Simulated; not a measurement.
## Lattice dynamics of YAs (Fm-3m)

How does YAs (Fm-3m) vibrate, and is this structure a minimum?

Calculated with an electronic-structure code; DFT PBEsol, scalar-relativistic, plane waves, PAW; PAW set soft_1.

The database entry behind the starting cell differs from later determinations by our own check (about 0.4 % long), so it need not match the best structure at ambient conditions.

## Step 1: The starting structure

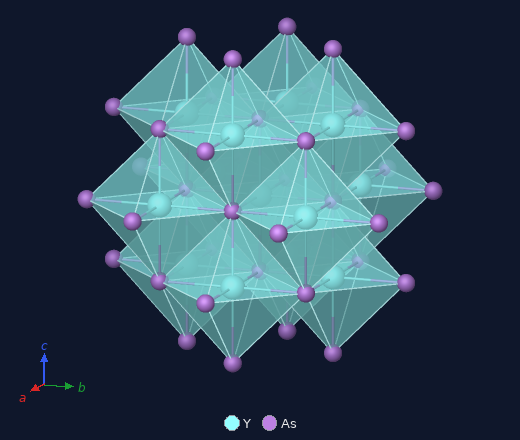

The starting structure, seen slightly off an axis (yttrium teal, arsenic purple). This picture shows the conventional cell, with its axes. Some periodic images of atoms are drawn too.

## Step 2: Relaxation

The cell and atoms are relaxed, since residual forces and stress would shift the frequencies.

Contents of input.yaml:

```yaml
crystal:
  lattice:
    - [0.0, 2.905, 2.905]
    - [2.905, 0.0, 2.905]
    - [2.905, 2.905, 0.0]
  atoms:
    - { symbol: "Y", position: [0.5, 0.5, 0.5] }
    - { symbol: As, position: [0.0, 0.0, 0.0] }
kpoints:
  mp_grid: { grid: [12, 12, 12] }
hamiltonian:
  xc: pbesol
  pseudopotentials: { kind: paw, paw: { folder: soft_1 }, xc_functional: pbe }
scf:
  occupations: { method: gaussian, width: 0.1 }
output:
  forces: true
  stress: true
  eigenvalues: true
relax:
  adjacent_minimum: "off"
  f_tol: 0.005
  max_steps: 80
  cell: { stress_tol: 0.05 }
```

Launch:

```console
$ dft run input.yaml --threads 4 --pin off --max-ram 10240MiB --backend cpu --events-out ev --progress --plain --runs-dir out
```

Numbers of over 12 decimals in the logs are rounded to 6 here.

The program printed:

```text
Engine: dft, aarch64-unknown-linux-gnu
Pseudopotentials: kind: paw
Pseudopotential: Y, paw, valence charge 11, recommended cutoff 420 eV (normal), soft_1/Y.paw
Pseudopotential: As, paw, valence charge 15, recommended cutoff 420 eV (normal), soft_1/As.paw
Functional definition: PBEsol
  exchange = pbesol_x
  correlation = pbesol_c
Crystal: 2 atoms, lattice volume = 49.031 Å³
Basis set: ecut = 420 eV, 941 PW (Γ), exchange–correlation on 60×60×60 points (8 copies of the dense FFT grid, shifted against one another)
Bands: 17, of which v1, the nominal top of the filled ones, is band 13 counted from 1 (12 counted from 0)
Symmetry: 48 space group operations
Space group: Fm-3m (ITA 225), of the structure as read, at distance tolerance 3.7e-5 Å
k-points: 72 of 1728
Non-local potential: Y, projectors of the file, l = 0: 3, l = 1: 2, l = 2: 2, l = 3: 1
Non-local potential: As, projectors of the file, l = 0: 2, l = 1: 2, l = 2: 3, l = 3: 1
PAW form: soft (Blöchl's): semilocal exchange-correlation on the pseudo side does not see the compensation charge
PAW frozen core: Y, regenerated for the run's functional, and the local potential with it (the file was generated under x = pbe(κ = 0.804, μ = 0.219515), c = pbe(β = 0.066725))
PAW frozen core: As, regenerated for the run's functional, and the local potential with it (the file was generated under x = pbe(κ = 0.804, μ = 0.219515), c = pbe(β = 0.066725))
PAW one-centre angular grid: Y, 590 points (default); XC on 64 Gauss nodes
PAW one-centre angular grid: As, 590 points (default); XC on 64 Gauss nodes
Initial density: superposition of atomic densities (chi_scale 0.1, normalization cell, long waves kept (reshape's long-wave potential 0.00 eV rms))
Initial wavefunctions: pseudopotential atomic-orbital guess
Functional: x = pbesol(κ = 0.804, μ = 0.123457), c = pbesol(β = 0.046)
SCF iter   1: F=—  HF=-8611.465794 eV  |F-HF|=—  |Δ(HF+E_count)|=         —  Δρ=3.46e-2  dr2=5.25e-1  ethr=3.10e-3  ⟨swp⟩=5.8  Hψ=5624  notcnv=0
preconditioner: auto → Kerker (q_TF=auto, 2.455 Å⁻¹)  [metal: Δε(μ)=0.109 eV  Ē_g=7.125 eV  σ=0.100 eV  W_gap=0.48  n_scr=14 (ndim 8)  ℏωp=15.0 eV  f_vac=0.000  D(μ)=0.24/eV (n_scr^D=0)]
SCF iter   2: F=—  HF=-8611.338451 eV  |F-HF|=—  |Δ(HF+E_count)|=   1.27e-1  Δρ=1.97e-2  dr2=1.47e-1  ethr=2.02e-3  ⟨swp⟩=2.0  Hψ=2074  notcnv=0  defer=1
preconditioner: auto → none  [insulator: Δε(μ)=0.202 eV  Ē_g=7.291 eV  σ=0.100 eV  W_gap=0.51  n_scr=14 (ndim 8)  ℏωp=15.0 eV  f_vac=0.000  D(μ)=0.28/eV (n_scr^D=0)  ε∞_Penn≈5.2]
SCF iter   3: F=—  HF=-8611.308100 eV  |F-HF|=—  |Δ(HF+E_count)|=   3.04e-2  Δρ=4.53e-3  dr2=1.66e-2  ethr=5.67e-4  ⟨swp⟩=2.0  Hψ=2374  notcnv=0  defer=1
SCF iter   4: F=—  HF=-8611.297542 eV  |F-HF|=—  |Δ(HF+E_count)|=   1.06e-2  Δρ=5.96e-4  dr2=1.51e-4  ethr=6.38e-5  ⟨swp⟩=2.0  Hψ=2346  notcnv=0  defer=1
SCF iter   5: F=—  HF=-8611.297764 eV  |F-HF|=—  |Δ(HF+E_count)|=   2.22e-4  Δρ=2.15e-4  dr2=3.57e-5  ethr=5.80e-7  ⟨swp⟩=2.0  Hψ=2160  notcnv=0  defer=1
SCF iter   6: F=—  HF=-8611.297751 eV  |F-HF|=—  |Δ(HF+E_count)|=   1.28e-5  Δρ=5.18e-5  dr2=5.76e-7  ethr=1.37e-7  ⟨swp⟩=2.0  Hψ=2152  notcnv=0  defer=1
SCF iter   7: F=-8611.297751 eV  HF=-8611.297751 eV  |F-HF|=2.31e-8  |Δ(HF+E_count)|=   3.57e-7  Δρ=9.82e-6  dr2=4.40e-8  ethr=3.85e-10  ⟨swp⟩=5.4  Hψ=5946  notcnv=0
SCF 1 converged in 7 iterations: F = -8611.297751 eV  dr2 = 4.40e-8
  greatest PAW one-centre occupation: 0.999 electrons in one spin orbital (limit 2), on the As atom at site 1 (counted from 0), in its partial waves of l = 2
relax step   1: F+E_penalty+E_count = -8611.29775062 eV  Δ(F+E_penalty+E_count) = +0.000e0 eV  max|allowed force component| = 2.035e-29 eV/Å  Δτ_max = 0.0000 Å  P = -2.489 GPa  Ω = 49.031 Å³  (7 SCF iters, dr2 threshold 1.00e-7 eV, accepted)
Crystal: 2 atoms, lattice volume = 45.824 Å³
Basis set: ecut = 420 eV, 893 PW (Γ), exchange–correlation on 60×60×60 points (8 copies of the dense FFT grid, shifted against one another)
Initial density: handed on by an earlier stage of this run
Initial wavefunctions: those handed on with the density
iter 1 solved again at ethr=2.86e-5 eV; its pass at ethr=3.10e-3 eV (dr2=7.43e-3 eV) is discarded
SCF iter   1: F=—  HF=-8611.297254 eV  |F-HF|=—  |Δ(HF+E_count)|=         —  Δρ=2.95e-3  dr2=7.57e-3  ethr=2.86e-5  ⟨swp⟩=1.0  Hψ=7715  notcnv=0
preconditioner: auto → Kerker (q_TF=auto, 2.482 Å⁻¹)  [metal: Δε(μ)=0.116 eV  Ē_g=7.635 eV  σ=0.100 eV  W_gap=0.49  n_scr=14 (ndim 8)  ℏωp=15.5 eV  f_vac=0.000  D(μ)=0.25/eV (n_scr^D=0)]
SCF iter   2: F=—  HF=-8611.295369 eV  |F-HF|=—  |Δ(HF+E_count)|=   1.88e-3  Δρ=1.63e-3  dr2=2.11e-3  ethr=2.86e-5  ⟨swp⟩=2.0  Hψ=1338  notcnv=0
SCF iter   3: F=—  HF=-8611.294645 eV  |F-HF|=—  |Δ(HF+E_count)|=   7.24e-4  Δρ=4.16e-4  dr2=9.50e-5  ethr=8.12e-6  ⟨swp⟩=2.0  Hψ=2084  notcnv=0
SCF iter   4: F=—  HF=-8611.294601 eV  |F-HF|=—  |Δ(HF+E_count)|=   4.39e-5  Δρ=2.27e-4  dr2=3.65e-5  ethr=3.65e-7  ⟨swp⟩=2.0  Hψ=2087  notcnv=0
SCF iter   5: F=—  HF=-8611.294596 eV  |F-HF|=—  |Δ(HF+E_count)|=   5.11e-6  Δρ=7.19e-5  dr2=3.58e-6  ethr=1.41e-7  ⟨swp⟩=2.1  Hψ=1423  notcnv=0
SCF iter   6: F=-8611.294595 eV  HF=-8611.294595 eV  |F-HF|=4.06e-8  |Δ(HF+E_count)|=   5.46e-7  Δρ=9.97e-6  dr2=5.76e-8  ethr=7.69e-10  ⟨swp⟩=3.4  Hψ=5243  notcnv=0
SCF 2 converged in 6 iterations: F = -8611.294595 eV  dr2 = 5.76e-8
relax step   2: F+E_penalty+E_count = -8611.29459543 eV  Δ(F+E_penalty+E_count) = +3.155e-3 eV  max|allowed force component| = 3.629e-29 eV/Å  Δτ_max = 0.0000 Å  P = +3.147 GPa  Ω = 45.824 Å³  energy of the carried Pulay correction = +2.451e-4 eV  (6 SCF iters, dr2 threshold 2.00e-7 eV, rejected (line search))
Crystal: 2 atoms, lattice volume = 47.561 Å³
iter 1 solved again at ethr=9.72e-6 eV; its pass at ethr=3.10e-3 eV (dr2=2.53e-3 eV) is discarded
SCF iter   1: F=—  HF=-8611.311103 eV  |F-HF|=—  |Δ(HF+E_count)|=         —  Δρ=1.67e-3  dr2=2.61e-3  ethr=9.72e-6  ⟨swp⟩=1.0  Hψ=7533  notcnv=0
preconditioner: auto → none  [insulator: Δε(μ)=0.197 eV  Ē_g=7.547 eV  σ=0.100 eV  W_gap=0.58  n_scr=14 (ndim 8)  ℏωp=15.2 eV  f_vac=0.000  D(μ)=0.29/eV (n_scr^D=0)  ε∞_Penn≈5.1]
SCF iter   2: F=—  HF=-8611.310312 eV  |F-HF|=—  |Δ(HF+E_count)|=   7.92e-4  Δρ=7.57e-4  dr2=3.76e-4  ethr=9.72e-6  ⟨swp⟩=2.2  Hψ=1653  notcnv=0
SCF iter   3: F=—  HF=-8611.310208 eV  |F-HF|=—  |Δ(HF+E_count)|=   1.04e-4  Δρ=3.32e-4  dr2=3.78e-5  ethr=1.45e-6  ⟨swp⟩=3.0  Hψ=2046  notcnv=0
SCF iter   4: F=—  HF=-8611.310205 eV  |F-HF|=—  |Δ(HF+E_count)|=   2.50e-6  Δρ=4.10e-5  dr2=7.44e-7  ethr=1.45e-7  ⟨swp⟩=3.0  Hψ=2197  notcnv=0
SCF iter   5: F=—  HF=-8611.310207 eV  |F-HF|=—  |Δ(HF+E_count)|=   2.03e-6  Δρ=1.16e-5  dr2=1.63e-8  ethr=2.86e-9  ⟨swp⟩=2.0  Hψ=2084  notcnv=0
SCF iter   6: F=—  HF=-8611.310207 eV  |F-HF|=—  |Δ(HF+E_count)|=   2.64e-8  Δρ=1.33e-6  dr2=2.55e-10  ethr=6.27e-11  ⟨swp⟩=2.0  Hψ=2001  notcnv=0
SCF iter   7: F=-8611.310207 eV  HF=-8611.310207 eV  |F-HF|=0.00e0  |Δ(HF+E_count)|=  3.02e-10  Δρ=7.00e-8  dr2=1.19e-12  ethr=1.00e-12  ⟨swp⟩=5.9  Hψ=5421  notcnv=0
SCF 3 converged in 7 iterations: F = -8611.310207 eV  dr2 = 1.19e-12
relax step   3: F+E_penalty+E_count = -8611.31020715 eV  Δ(F+E_penalty+E_count) = -1.246e-2 eV  max|allowed force component| = 9.762e-30 eV/Å  Δτ_max = 0.0000 Å  P = -0.142 GPa  Ω = 47.561 Å³  energy of the carried Pulay correction = +1.103e-4 eV  (7 SCF iters, accepted)
[...]
relax step   4: F+E_penalty+E_count = -8611.31025003 eV  Δ(F+E_penalty+E_count) = -4.288e-5 eV  max|allowed force component| = 3.668e-29 eV/Å  Δτ_max = 0.0000 Å  P = +0.007 GPa  Ω = 47.475 Å³  energy of the carried Pulay correction = +1.169e-4 eV  (4 SCF iters, dr2 threshold 5.04e-8 eV, accepted)
Initial wavefunctions: pseudopotential atomic-orbital guess (no wavefunctions were taken with the density)
iter 1 solved again at ethr=3.30e-8 eV; its pass at ethr=3.10e-3 eV (dr2=8.59e-6 eV) is discarded
SCF iter   1: F=—  HF=-8611.310144 eV  |F-HF|=—  |Δ(HF+E_count)|=         —  Δρ=1.72e-5  dr2=2.92e-8  ethr=3.30e-8  ⟨swp⟩=3.2  Hψ=9061  notcnv=0
preconditioner: auto → none  [insulator: Δε(μ)=0.208 eV  Ē_g=7.526 eV  σ=0.100 eV  W_gap=0.54  n_scr=14 (ndim 8)  ℏωp=15.2 eV  f_vac=0.000  D(μ)=0.28/eV (n_scr^D=0)  ε∞_Penn≈5.1]
SCF iter   2: F=—  HF=-8611.310143 eV  |F-HF|=—  |Δ(HF+E_count)|=   6.16e-7  Δρ=9.33e-6  dr2=1.07e-8  ethr=1.12e-10  ⟨swp⟩=2.0  Hψ=2126  notcnv=0
SCF iter   3: F=—  HF=-8611.310143 eV  |F-HF|=—  |Δ(HF+E_count)|=   9.58e-9  Δρ=2.82e-6  dr2=1.23e-9  ethr=4.10e-11  ⟨swp⟩=2.0  Hψ=1503  notcnv=0
SCF iter   4: F=—  HF=-8611.310143 eV  |F-HF|=—  |Δ(HF+E_count)|=  9.24e-10  Δρ=5.94e-7  dr2=2.87e-10  ethr=4.73e-12  ⟨swp⟩=2.0  Hψ=2087  notcnv=0
SCF iter   5: F=-8611.310143 eV  HF=-8611.310143 eV  |F-HF|=7.28e-12  |Δ(HF+E_count)|=  6.91e-11  Δρ=1.47e-7  dr2=2.59e-12  ethr=1.00e-12  ⟨swp⟩=4.0  Hψ=5690  notcnv=0
SCF 5 converged in 5 iterations: F = -8611.310143 eV  dr2 = 2.59e-12
relax step   5: F+E_penalty+E_count = -8611.31014295 eV  Δ(F+E_penalty+E_count) = +1.071e-4 eV  max|allowed force component| = 5.391e-29 eV/Å  Δτ_max = 0.0000 Å  P = +0.006 GPa  Ω = 47.475 Å³  stress off target by 5.68e-3 GPa  SCF on the basis re-selected at this cell (its energy is not comparable with the rows above)  (5 SCF iters)
basis re-selected at this cell: Δ(F+E_penalty+E_count) = +1.071e-4 eV, ΔP = -0.001 GPa vs the last step (what re-selecting the basis moved, of the pressure what is left beyond the Pulay correction that the steps carried, after the strain that the cell walked since its last selection, with what the two solves' SCF thresholds leave and, on support functions, any second-order correction that the steps lacked; it is no m [...]
SCF converged after 5 iterations
Free energy (F): -8611.310143 eV
Harris-Foulkes:  -8611.310143 eV  (|F-HF|=7.28e-12)
Internal energy: -8611.308722 eV  (E = F + TS)
E sigma→0 (E₀):  -8611.309433 eV
Entropy (-TS):   -0.001421 eV (-0.710 meV/atom)
Fermi energy:    10.657355 eV
--- Per-component energies (eV) ---
  E_band       = -318.427879
  E_kinetic    = 416.083788
  E_local      = -2548.613867  (includes V_loc(G=0)·N_el)
  E_nonlocal   = -364.657098
  E_hartree    = 1306.159402
  E_xc         = -249.221579
  E_vxc        = -281.291534  (∫ρ·V_xc dr)
  E_paw        = -4734.639743  (= ΣΔE_a)
  E_vpaw       = -152.267934  (= ΣTr[D̂ρ^β])
  E_aug_tail   = 0.000013  (compensation charges beyond the density's cutoff)
  E_ewald      = -2437.534841
  E_core_change = 1.115204  (= ΣΔE_core)
  E_smearing   = -0.001421  (= −TS)
  E_closure    = 0.000000  (closes the sum)
  Σ components = -8611.310143   (vs F -8611.310143, Δ=0.00e0)
--- Forces (eV/Å), atoms counted from 1 ---
  atom   1  Y     -0.00000000     0.00000000    -0.00000000
  atom   2  As     0.00000000    -0.00000000     0.00000000
  max |Σ_I F_I| component: 9.41e-29 eV/Å
--- Stress (GPa, compression-positive) ---
        0.005679      -0.000000       0.000000
       -0.000000       0.005679      -0.000000
       -0.000000      -0.000000       0.005679
  P = ⅓ Tr σ = 0.0057 GPa (0.057 kbar)
--- Band table (eV; the first three rows and the last of 72) ---
  k-point 0: bands = [... 9 lower, -0.4301, 11.1788, 11.1788, 11.1788, 12.0126, 12.0126, 12.0126, 12.8374]
  k-point 1: bands = [... 9 lower, -0.3480, 10.4096, 10.7097, 10.7097, 12.1813, 12.1813, 12.3047, 13.3763]
  k-point 2: bands = [... 9 lower, -0.1144, 9.2199, 10.0050, 10.0050, 12.5052, 12.5052, 12.5175, 14.4571]
  k-point 71: bands = [... 9 lower, 0.8220, 8.2133, 8.2133, 8.2833, 13.4492, 13.4492, 14.5613, 15.2544]
--- Relaxed structure (4 steps of the walk, 3 accepted, 1 SCFs on fresh bases) ---
  F+E_penalty+E_count = -8611.31014295 eV   max|allowed force component| = 5.391e-29 eV/Å   (the final SCF, on the basis selected at the relaxed cell)
  cell:  # Å, volume = 47.4749 Å³
    - [0, 2.873942, 2.873942]
    - [2.873942, 0, 2.873942]
    - [2.873942, 2.873942, 0]
  atoms:
    - { symbol: Y, position: [0.500000, 0.500000, 0.500000] }
    - { symbol: As, position: [0, 0, 0] }
```

Wall time 4 s (4 threads of Arm Neoverse V2, shared host); peak memory 0.4 GiB.

The steps of the relaxation:

```
step  energy less that of the first step (eV)  largest force component (eV/Å)  pressure (GPa)  volume (Å³)
   1                                   0.0000                          0.0000           -2.49        49.03
   2                                   0.0032                          0.0000            3.15        45.82
   3                                  -0.0125                          0.0000           -0.14        47.56
   4                                  -0.0125                          0.0000            0.01        47.47
  5*                                  -0.0124                          0.0000            0.01        47.47
```

Relaxation steps marked * repeat the geometry before them on a plane-wave basis chosen anew for their cell, so energy and pressure can jump there. Relaxation step 2 was tried and not accepted.

Forces are held to the 48 operations that the run works with; a distortion that breaks them can't arise in this run.

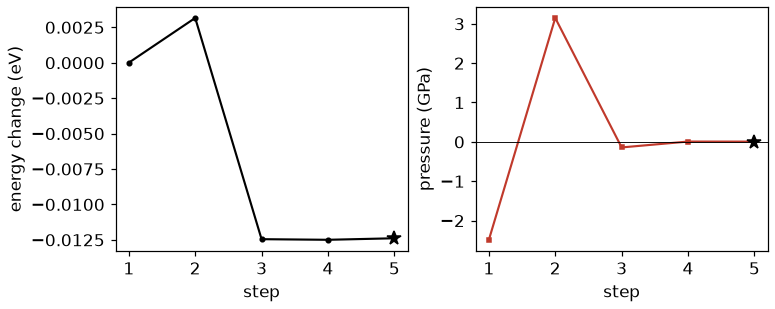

Energy and pressure along the relaxation. Stars mark steps on a basis chosen anew.

| conventional cell, symmetrised | before | after | change |
| --- | --- | --- | --- |
| a (Å) | 5.810 | 5.748 | -1.1 % |
| b (Å) | 5.810 | 5.748 | -1.1 % |
| c (Å) | 5.810 | 5.748 | -1.1 % |
| volume (Å³/atom) | 24.52 | 23.74 | -3.2 % |

The relaxed structure:

```xyz
2
Lattice="0.0000 2.8739 2.8739 2.8739 0.0000 2.8739 2.8739 2.8739 0.0000" Properties=species:S:1:pos:R:3 pbc="T T T"
Y     2.8739    2.8739    2.8739
As    0.0000    0.0000    0.0000
```

This step gave:

```
pressure          : 0.005679 GPa
volume per atom   : 23.74 Å³
gap on the k-mesh : 0 eV
```

In this step the volume went from 24.52 to 23.74 Å³/atom.

## Step 3: Tight relaxation

Phonons need a cell at rest on their own settings, so the relaxation is repeated with tight tolerances on forces and stress, using the mesh and the filling of the phonon run that follows.

input.yaml, the sections that differ from step 2:

```yaml
crystal:
  lattice:
    - [0.0, 2.8739422621, 2.8739422621]
    - [2.8739422621, 0.0, 2.8739422621]
    - [2.8739422621, 2.8739422621, 0.0]
  atoms:
    - { symbol: "Y", position: [0.5, 0.5, 0.5] }
    - { symbol: As, position: [0.0, 0.0, 0.0] }
scf:
  occupations: { method: methfessel_paxton, width: 0.2 }
relax:
  adjacent_minimum: "off"
  f_tol: 0.001
  max_steps: 60
  cell: { stress_tol: 0.01 }
# kpoints, hamiltonian, output: as in step 2
```

The program printed:

```text
[...]
Crystal: 2 atoms, lattice volume = 47.475 Å³
Basis set: ecut = 420 eV, 941 PW (Γ), exchange–correlation on 60×60×60 points (8 copies of the dense FFT grid, shifted against one another)
Bands: 17, of which v1, the nominal top of the filled ones, is band 13 counted from 1 (12 counted from 0)
Symmetry: 48 space group operations
[...]
k-points: 72 of 1728
[...]
k-point 71: bands = [... 9 lower, 0.8212, 8.2119, 8.2119, 8.2820, 13.4470, 13.4470, 14.5586, 15.2515]
--- Relaxed structure (3 steps of the walk, 2 accepted, 1 SCFs on fresh bases) ---
[...]
cell:  # Å, volume = 47.4818 Å³
    - [0, 2.874081, 2.874081]
    - [2.874081, 0, 2.874081]
    - [2.874081, 2.874081, 0]
  atoms:
    - { symbol: Y, position: [0.5, 0.5, 0.5] }
    - { symbol: As, position: [0, 0, 0] }
[key lines of the parts left out:]
SCF converged after 8 iterations
Free energy (F): -8611.309618 eV
Fermi energy:    10.641111 eV
P = ⅓ Tr σ = -0.0001 GPa (-0.001 kbar)
```

The job ended after 3.3 s (4 threads; peak memory 0.4 GiB).

Little changed from the start: no atom moved by 0.005 Å and no cell edge by 0.1 %.

Numbers from this step:

| Quantity | Value |
| --- | --- |
| pressure | -6.72e-5 GPa |

The forces vanish by symmetry and the pressure is 0.000 GPa, within the tolerances set. The cell now holds 23.74 Å³/atom.

## Step 4: Modes at Γ

The zone centre comes first: it holds the modes that light can see, as far as symmetry allows. No field response is asked, since the mesh shows no gap.

input.yaml, the sections that differ from step 3:

```yaml
crystal:
  lattice:
    - [0.0, 2.8740814687, 2.8740814687]
    - [2.8740814687, 0.0, 2.8740814687]
    - [2.8740814687, 2.8740814687, 0.0]
  atoms:
    - { symbol: "Y", position: [0.5, 0.5, 0.5] }
    - { symbol: As, position: [0.0, 0.0, 0.0] }
output:
  eigenvalues: true
phonons:
  method: dfpt
# kpoints, hamiltonian, scf: as in step 3
# relax: removed
```

The program printed:

```text
[...]
Crystal: 2 atoms, lattice volume = 47.482 Å³
Basis set: ecut = 420 eV, 941 PW (Γ), exchange–correlation on 60×60×60 points (8 copies of the dense FFT grid, shifted against one another)
Bands: 17, of which v1, the nominal top of the filled ones, is band 13 counted from 1 (12 counted from 0)
Symmetry: 48 space group operations
k-points: 163 of 1728 (irreducible under 8 space group operations, time reversal used)
[...]
SCF iter   1: F=—  HF=-8611.483951 eV  |F-HF|=—  |Δ(HF+E_count)|=         —  Δρ=3.54e-2  dr2=5.34e-1  ethr=3.10e-3  ⟨swp⟩=5.3  Hψ=12344  notcnv=0
[...]
SCF iter  10: F=-8611.309618 eV  HF=-8611.309618 eV  |F-HF|=3.64e-12  |Δ(HF+E_count)|=  1.82e-12  S|Δr|=    0.00e0  Δρ=1.89e-8  dr2=8.60e-14  ethr=1.00e-12  ⟨swp⟩=5.2  Hψ=11109  notcnv=0
the search or the solves at the SCF's close seem to have found levels that the self-consistency loop had missed (the run counts 2). By its estimate they hold under 1e-12 electrons; where the run keeps them, the occupations were computed again with them
SCF 1 converged in 10 iterations: F = -8611.309618 eV  dr2 = 8.60e-14
[...]
DFPT response loops at Γ: preconditioner auto → Kerker (q_TF=auto, 2.468 Å⁻¹) (partly filled bands, converged f_vac=0.000); β = 1.00, the filter's whole step (`scf.mixing.beta` (0.50) is not read by the response loops under this deck's `scf.mixing.preconditioner`; to damp them name `kerker` or `kerker_dos`, under which they read `scf.mixing.beta`, and type it under 1.00, their step now; both keys bind the ground state too); Broyden in place of MSR1
SCF converged after 10 iterations
[...]
Free energy (F): -8611.309618 eV
[...]
Internal energy: -8611.309545 eV  (E = F + TS)
E sigma→0 (E₀):  -8611.309600 eV
Entropy (-TS):   -0.000073 eV (-0.037 meV/atom)
Fermi energy:    10.641111 eV
[...]
--- Band table (eV; the first three rows and the last of 163) ---
  k-point 0: bands = [... 9 lower, -0.4308, 11.1773, 11.1773, 11.1773, 12.0106, 12.0106, 12.0106, 12.8352]
  k-point 1: bands = [... 9 lower, -0.3488, 10.4081, 10.7082, 10.7082, 12.1792, 12.1792, 12.3027, 13.3741]
  k-point 2: bands = [... 9 lower, -0.1152, 9.2184, 10.0036, 10.0036, 12.5030, 12.5030, 12.5154, 14.4548]
  k-point 162: bands = [... 9 lower, 0.8212, 8.2119, 8.2119, 8.2820, 13.4470, 13.4470, 14.5586, 15.2515]
--- Phonons (Γ-DFPT): 2 representative perturbations + reference, on 163 of 1728 k-points (Σ response iterations 6) ---
  k mesh reduced under 8 symmetry operations, with k and −k counted as one. Each operation leaves every solved perturbation unchanged. A smaller set is not used because it would not reduce the number of displacements times k-points to solve
  ASR residual: 3.875e-5 → 0.000e0 eV/Å²; symmetrization residual: 1.322e-5 eV/Å²
  ASR residual per site (eV/Å²): 1.98e-5 3.87e-5
  Γ frequencies (cm⁻¹): 0.00 0.00 0.00 188.54 188.54 188.54
  non-analytic LO–TO correction: not included (Born effective charges unavailable; polar crystals: no LO–TO splitting at Γ)
```

Run time: 8.7 s. Hardware: 4 threads; peak memory 0.69 GiB; 32 s of CPU time.

Reading the cycles: dr2 is the Hartree energy of the density residual (eV), the measure of convergence; HF is the Harris–Foulkes estimate of the energy, which meets the free energy F at convergence.

This step gave:

```
sum-rule residual before enforcement                    : 3.87e-5 eV/Å²
point group                                             : m-3m
highest optical mode at the zone centre (no LO-TO term) : 188.5 cm⁻¹
lowest optical zone-centre mode                         : 188.5 cm⁻¹
```

Patterns of degenerate modes are one choice out of their space. Modes at Γ, with each element's share of the kinetic energy:

```
mode  frequency (cm⁻¹)  symmetry  Y %  As %
   1               0.0  acoustic   54    46
   2               0.0  acoustic   54    46
   3               0.0  acoustic   54    46
   4             188.5       T1u   46    54
   5             188.5       T1u   46    54
   6             188.5       T1u   46    54
```

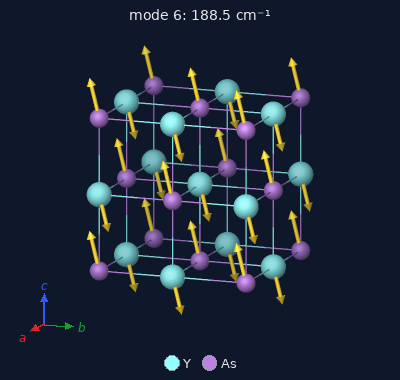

Displacement patterns of mode 6 at Γ; arrows are exaggerated. Some periodic images of atoms are drawn too.

Before it was imposed, the acoustic sum rule was missed by 3.9e-5 eV/Å². Small misses are needed for a sound result but don't prove that mesh and cutoff are converged. The lowest optical mode is real, 189 cm⁻¹.

(Continued in part 2 of 2.)

[Logs are printed without paths, hosts, clocks, repeated set-up lines and the standing remarks that a program may print on its own settings, such as how far it seeks lower states.]

[Hosts, paths, dates, database ids (printed as entryN), source tags and the programs' standing remarks are cut or masked in the printed files.]
